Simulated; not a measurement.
# CHAl (triplet): one geometry, many settings at distance Al1–C2 = 4.253 Å

Aim: run CHAl (triplet) at one geometry under a spread of methods and options, and see what each costs and gives.

Computed with an electronic-structure code, Gaussian basis. Level: the settings change from run to run.

18 further runs of the same task are left out: 14 that didn't finish, 4 set aside as unsound or not needed.

## Step 1: The geometry

The geometry derives from a PBE0/def2-TZVP stationary point (not a proven minimum). One bond is set to the value named and the two fragments are kept rigid.

3 atoms, charge 0, spin multiplicity 3.

Atoms are counted from 1 here; the program's logs count them from 0.

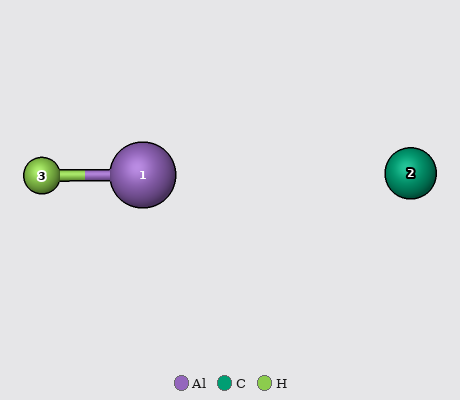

The structure; aluminium purple, carbon teal, hydrogen green; atoms are numbered from 1 in the order of the file.

## Step 2: MRCISD+Q(2,3)/6-31G

File in.yaml:

```yaml
crystal:
  periodic: [false, false, false]
  atoms:
    - {symbol: Al, position_ang: [0.000000, 0.000000, 0.884033]}
    - {symbol: C, position_ang: [0.000000, 0.000000, -3.368967]}
    - {symbol: H, position_ang: [0.000000, 0.000000, 2.484933]}
basis:
  gaussian: {orbitals: 6-31G}
magnetization: {spin_polarized: false, initial_magnetization: 2}
correlation: {method: fic_mrcisd_q, electrons: outside_noble_gas, active_space: {window: {electrons: 2, orbitals: 3}}}
```

Run with:

```bash
$ dft run in.yaml --threads 1 --pin off --events-out ev --progress --plain --max-ram 2393MiB
```

The program printed:

```text
Functional definition: HF
  name "HF"
  cite "Fock, Z. Phys. 61, 126 (1930) doi:10.1007/BF01340294"
  parent pbe
  exchange = exact_x
  correlation = 0
297 factors; integrals over basis functions are off by at most 1.5e-4 eV
mean field evaluation 1: about -7621.1579 eV, gradient 8.4e0 eV
mean field evaluation 2: about -7621.1630 eV, gradient 8.4e0 eV
mean field evaluation 4: about -7621.8686 eV, gradient 2.1e0 eV
mean field evaluation 8: about -7622.0041 eV, gradient 1.3e-1 eV
mean field evaluation 16: about -7621.9084 eV, gradient 1.3e0 eV
mean field evaluation 32: about -7622.0005 eV, gradient 5.8e-2 eV
mean field evaluation 64: about -7621.9084 eV, gradient 1.3e0 eV
mean field -7622.00423898 eV, -280.1034894026 hartree, gradient 3.6e-6 eV, S^2 2.000000; 9 other end points of the search recorded, 0 dependent functions left out
reference -7622.00423898 eV, -280.1034894026 hartree; 11, 9 occupied and 13, 15 virtual orbitals, 297 factors
state -7622.00423898 eV, -280.1034894026 hartree
contracted CI cycle   1: correlation 0.00000000 eV, 0.0000000000 hartree, residual 8.62e0 eV
contracted CI cycle   2: correlation -2.05842319 eV, -0.0756456568 hartree, residual 1.60e0 eV
contracted CI cycle   3: correlation -2.14507335 eV, -0.0788299918 hartree, residual 4.46e-1 eV
contracted CI cycle   4: correlation -2.15094272 eV, -0.0790456869 hartree, residual 1.48e-1 eV
contracted CI cycle   5: correlation -2.15161681 eV, -0.0790704592 hartree, residual 6.66e-2 eV
contracted CI cycle   6: correlation -2.15177305 eV, -0.0790762012 hartree, residual 3.33e-2 eV
contracted CI cycle   7: correlation -2.15181140 eV, -0.0790776105 hartree, residual 1.54e-2 eV
contracted CI cycle   8: correlation -2.15181794 eV, -0.0790778509 hartree, residual 7.38e-3 eV
contracted CI cycle   9: correlation -2.15182000 eV, -0.0790779266 hartree, residual 3.34e-3 eV
contracted CI cycle  10: correlation -2.15182055 eV, -0.0790779468 hartree, residual 2.14e-3 eV
contracted CI cycle  11: correlation -2.15182076 eV, -0.0790779545 hartree, residual 1.25e-3 eV
state -7622.00423898 eV, -280.1034894026 hartree; corrected -7624.34344859 eV, -280.1894537701 hartree
WARN: 1 active orbitals are nearly empty or full. The corrections depend on them more than the energy does, and are more stable in an active space without them
Total energy: -7624.34344859 eV, -280.1894537701 hartree
```

Wall time 0.48 s (1 thread of Arm Neoverse V2, shared host).

From the report: 4 determinants; active occupations 1.00, 1.00, 0.00. The report marks this result as in doubt.

## Step 3: NEVPT2(2,10)/6-31G

File in.yaml:

```yaml
crystal:
  periodic: [false, false, false]
  atoms:
    - {symbol: Al, position_ang: [0.000000, 0.000000, 0.884033]}
    - {symbol: C, position_ang: [0.000000, 0.000000, -3.368967]}
    - {symbol: H, position_ang: [0.000000, 0.000000, 2.484933]}
basis:
  gaussian: {orbitals: 6-31G, fitting: {mean_field: def2-universal-jkfit}}
magnetization: {spin_polarized: false, initial_magnetization: 2}
correlation: {method: sc_nevpt2, electrons: valence, active_space: {window: {electrons: 2, orbitals: 10}}}
```

Same command.

The program printed:

```text
Functional definition: HF
  name "HF"
  cite "Fock, Z. Phys. 61, 126 (1930) doi:10.1007/BF01340294"
  parent pbe
  exchange = exact_x
  correlation = 0
221 factors; integrals over basis functions are off by at most 1.0e-1 eV
mean field evaluation 1: about -7621.1641 eV, gradient 8.4e0 eV
mean field evaluation 2: about -7621.8788 eV, gradient 3.2e0 eV
mean field evaluation 4: about -7621.9789 eV, gradient 9.8e-1 eV
mean field evaluation 8: about -7620.4099 eV, gradient 9.8e0 eV
mean field evaluation 16: about -7622.0004 eV, gradient 5.1e-2 eV
mean field evaluation 32: about -7621.9239 eV, gradient 1.2e-6 eV
mean field -7622.00413356 eV, -280.1034855284 hartree, gradient 4.7e-7 eV, S^2 2.000000; 7 other end points of the search recorded, 0 dependent functions left out
reference -7622.00413356 eV, -280.1034855284 hartree; 11, 9 occupied and 13, 15 virtual orbitals, 221 factors
state -7622.10073256 eV, -280.1070354762 hartree
state -7622.10073256 eV, -280.1070354762 hartree; corrected -7623.33165176 eV, -280.1522709223 hartree
WARN: 6 active orbitals are nearly empty or full. The corrections depend on them more than the energy does, and are more stable in an active space without them
Total energy: -7623.33165176 eV, -280.1522709223 hartree
```

Wall time 2.1 s (1 thread of Arm Neoverse V2, shared host).

From the report: 32 determinants; active occupations 1.00, 1.00, 0.00, 0.00, 0.00, 0.00, 0.00, 0.00, 0.00, 0.00. The report marks this result as in doubt.

## Step 4: CISD/cc-pVDZ

File in.yaml:

```yaml
crystal:
  periodic: [false, false, false]
  atoms:
    - {symbol: Al, position_ang: [0.000000, 0.000000, 0.884033]}
    - {symbol: C, position_ang: [0.000000, 0.000000, -3.368967]}
    - {symbol: H, position_ang: [0.000000, 0.000000, 2.484933]}
basis:
  gaussian: {orbitals: cc-pVDZ}
magnetization: {spin_polarized: false, initial_magnetization: 2}
correlation: {active_space: {ras: {orbitals: [3, 2, 26], electrons: 8, max_holes: 2, max_particles: 2}, fixed_orbitals: true}}
accuracy: high
```

Same command.

The program printed:

```text
Functional definition: HF
  name "HF"
  cite "Fock, Z. Phys. 61, 126 (1930) doi:10.1007/BF01340294"
  parent pbe
  exchange = exact_x
  correlation = 0
690 factors; integrals over basis functions are off by at most 3.5e-9 eV
mean field evaluation 1: about -7621.9744 eV, gradient 9.1e0 eV
mean field evaluation 2: about -7621.9757 eV, gradient 9.1e0 eV
mean field evaluation 4: about -7622.8349 eV, gradient 1.8e0 eV
mean field evaluation 8: about -7622.9146 eV, gradient 1.7e-4 eV
mean field evaluation 16: about -7622.8423 eV, gradient 1.8e-2 eV
mean field evaluation 32: about -7622.9135 eV, gradient 7.0e-2 eV
mean field evaluation 64: about -7622.9146 eV, gradient 1.1e-8 eV
mean field -7622.91458136 eV, -280.1369438678 hartree, gradient 1.1e-8 eV, S^2 2.000000; 7 other end points of the search recorded, 0 dependent functions left out
reference -7622.91458136 eV, -280.1369438678 hartree; 11, 9 occupied and 26, 28 virtual orbitals, 690 factors
state -7626.73457920 eV, -280.2773261991 hartree
Total energy: -7626.73457920 eV, -280.2773261991 hartree
```

Run time: 1.3 s. Hardware: 1 thread of Arm Neoverse V2, shared host.

From the report: 14,768 determinants.

## Step 5: NEVPT4(SD)(6,6)/STO-3G

File in.yaml:

```yaml
crystal:
  periodic: [false, false, false]
  atoms:
    - {symbol: Al, position_ang: [0.000000, 0.000000, 0.884033]}
    - {symbol: C, position_ang: [0.000000, 0.000000, -3.368967]}
    - {symbol: H, position_ang: [0.000000, 0.000000, 2.484933]}
basis:
  gaussian: {orbitals: STO-3G}
magnetization: {spin_polarized: false, initial_magnetization: 2}
correlation: {method: fic_nevpt4_sd, electrons: valence, active_space: {window: {electrons: 6, orbitals: 6}}}
```

The command is unchanged.

The program printed:

```text
Functional definition: HF
  name "HF"
  cite "Fock, Z. Phys. 61, 126 (1930) doi:10.1007/BF01340294"
  parent pbe
  exchange = exact_x
  correlation = 0
161 factors; integrals over basis functions are off by at most 1.3e-5 eV
mean field evaluation 1: about -7528.7276 eV, gradient 9.7e0 eV
mean field evaluation 2: about -7528.7312 eV, gradient 9.6e0 eV
mean field evaluation 4: about -7529.3083 eV, gradient 2.3e-1 eV
mean field evaluation 8: about -7529.3080 eV, gradient 1.3e-6 eV
mean field evaluation 16: about -7529.2890 eV, gradient 5.5e-7 eV
mean field evaluation 32: about -7529.3064 eV, gradient 6.7e-2 eV
mean field -7529.30795173 eV, -276.6969636780 hartree, gradient 1.5e-6 eV, S^2 2.000000; 6 other end points of the search recorded, 0 dependent functions left out
reference -7529.30795173 eV, -276.6969636780 hartree; 11, 9 occupied and 4, 6 virtual orbitals, 161 factors
state -7530.22982045 eV, -276.7308417283 hartree
state -7530.22982045 eV, -276.7308417283 hartree; corrected -7530.90950283 eV, -276.7558195953 hartree
state -7530.14463867 eV, -276.7277113558 hartree
state -7530.14463867 eV, -276.7277113558 hartree; corrected -7530.87103363 eV, -276.7544058782 hartree
state -7530.22982045 eV, -276.7308417283 hartree; corrected -7530.90950283 eV, -276.7558195953 hartree
2 active orbitals were swapped for others, from the solution at -7530.14460790 eV, -276.7277102252 hartree to that at -7530.22948915 eV, -276.7308295532 hartree; typed "places" are swapped only where nearly empty or full, and so, without "given_window_search", are "orbital_numbers", "shells" and a window whose orbitals a file names under [Active]
Total energy: -7530.90950283 eV, -276.7558195953 hartree
```

Run time: 0.93 s. Hardware: 1 thread of Arm Neoverse V2, shared host.

From the report: 96 determinants; active occupations 1.95, 1.95, 1.00, 1.00, 0.05, 0.05.

## Step 6: MRCISD+Q(8,5)/6-31G*

File in.yaml:

```yaml
crystal:
  periodic: [false, false, false]
  atoms:
    - {symbol: Al, position_ang: [0.000000, 0.000000, 0.884033]}
    - {symbol: C, position_ang: [0.000000, 0.000000, -3.368967]}
    - {symbol: H, position_ang: [0.000000, 0.000000, 2.484933]}
basis:
  gaussian: {orbitals: "6-31G*"}
magnetization: {spin_polarized: false, initial_magnetization: 2}
correlation: {method: fic_mrcisd_q, electrons: valence, active_space: {window: {electrons: 8, orbitals: 5}}}
accuracy: high
```

The command is unchanged.

The program printed:

```text
Functional definition: HF
  name "HF"
  cite "Fock, Z. Phys. 61, 126 (1930) doi:10.1007/BF01340294"
  parent pbe
  exchange = exact_x
  correlation = 0
602 factors; integrals over basis functions are off by at most 9.6e-9 eV
mean field evaluation 1: about -7621.4488 eV, gradient 9.0e0 eV
mean field evaluation 2: about -7621.4578 eV, gradient 9.0e0 eV
mean field evaluation 4: about -7622.2214 eV, gradient 2.1e0 eV
mean field evaluation 8: about -7622.3409 eV, gradient 1.5e-1 eV
mean field evaluation 16: about -7620.7375 eV, gradient 1.0e1 eV
mean field evaluation 32: about -7622.2731 eV, gradient 1.3e-1 eV
mean field evaluation 64: about -7622.3407 eV, gradient 9.7e-2 eV
mean field evaluation 96: about -7622.2666 eV, gradient 1.6e-8 eV
mean field -7622.34114944 eV, -280.1158706336 hartree, gradient 7.1e-8 eV, S^2 2.000000; 9 other end points of the search recorded, 0 dependent functions left out
reference -7622.34114944 eV, -280.1158706336 hartree; 11, 9 occupied and 25, 27 virtual orbitals, 602 factors
state -7622.34114944 eV, -280.1158706336 hartree
contracted CI cycle   1: correlation 0.00000000 eV, 0.0000000000 hartree, residual 1.35e1 eV
contracted CI cycle   2: correlation -3.24356386 eV, -0.1191987733 hartree, residual 2.81e0 eV
contracted CI cycle   3: correlation -3.43712078 eV, -0.1263118590 hartree, residual 9.82e-1 eV
contracted CI cycle   4: correlation -3.46025856 eV, -0.1271621567 hartree, residual 2.77e-1 eV
contracted CI cycle   5: correlation -3.46183768 eV, -0.1272201882 hartree, residual 9.19e-2 eV
contracted CI cycle   6: correlation -3.46204727 eV, -0.1272278904 hartree, residual 3.04e-2 eV
contracted CI cycle   7: correlation -3.46207344 eV, -0.1272288521 hartree, residual 1.23e-2 eV
contracted CI cycle   8: correlation -3.46207690 eV, -0.1272289794 hartree, residual 5.31e-3 eV
contracted CI cycle   9: correlation -3.46207759 eV, -0.1272290048 hartree, residual 2.09e-3 eV
contracted CI cycle  10: correlation -3.46207772 eV, -0.1272290097 hartree, residual 1.15e-3 eV
contracted CI cycle  11: correlation -3.46207777 eV, -0.1272290113 hartree, residual 7.14e-4 eV
contracted CI cycle  12: correlation -3.46207778 eV, -0.1272290117 hartree, residual 2.89e-4 eV
contracted CI cycle  13: correlation -3.46207778 eV, -0.1272290118 hartree, residual 1.25e-4 eV
contracted CI cycle  14: correlation -3.46207778 eV, -0.1272290118 hartree, residual 5.35e-5 eV
contracted CI cycle  15: correlation -3.46207778 eV, -0.1272290118 hartree, residual 2.58e-5 eV
contracted CI cycle  16: correlation -3.46207778 eV, -0.1272290118 hartree, residual 1.40e-5 eV
contracted CI cycle  17: correlation -3.46207778 eV, -0.1272290118 hartree, residual 5.00e-6 eV
contracted CI cycle  18: correlation -3.46207778 eV, -0.1272290118 hartree, residual 1.73e-6 eV
contracted CI cycle  19: correlation -3.46207778 eV, -0.1272290118 hartree, residual 4.86e-7 eV
contracted CI cycle  20: correlation -3.46207778 eV, -0.1272290118 hartree, residual 1.35e-7 eV
state -7622.34114944 eV, -280.1158706336 hartree; corrected -7626.14636103 eV, -280.2557095801 hartree
Total energy: -7626.14636103 eV, -280.2557095801 hartree
```

Run time: 1.3 s. Hardware: 1 thread of Arm Neoverse V2, shared host.

From the report: 2 determinants; active occupations 2.00, 2.00, 2.00, 1.00, 1.00.

(Part 1 of 2 ends here.)
